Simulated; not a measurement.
# The crystal structure of LiPF₆

LiPF₆ (space group R3̄, No. 148), a = 4.968 Å and c = 12.695 Å. The picture shows the structure after relaxing cell and atoms with PBEsol.

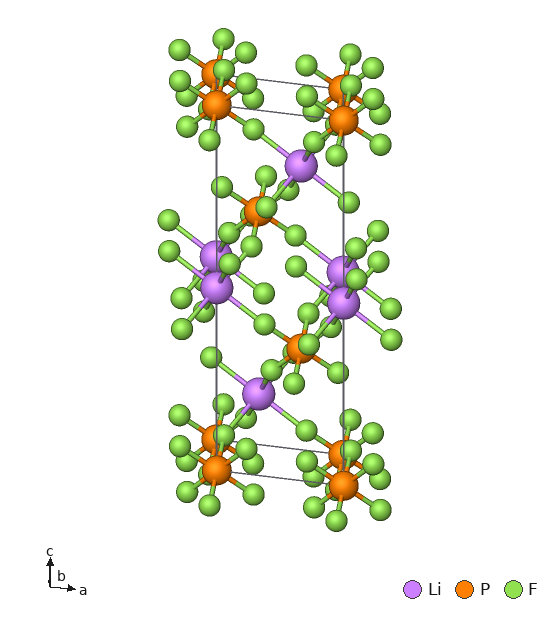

Thin lines mark the conventional cell. Atoms beyond the cell are drawn where they complete the neighbours of those inside.

**How many F atoms surround each Li, and how are they arranged?** Six F, at the corners of a regular octahedron, 2.05 Å away.

**How many F atoms surround each P, and how are they arranged?** Six F, at the corners of a regular octahedron, 1.62 Å away.

**And seen from F: to which atoms is it bound?** To one Li and one P.

Whether LiPF₆ takes this structure at room conditions isn't tested here.

The run (cell relaxation, PBEsol, LiPF6, 8 atoms, k-mesh 7×7×7, cutoff 420 eV) took 17 s on 4 threads of AMD EPYC 9R14 (Zen 4), shared host.
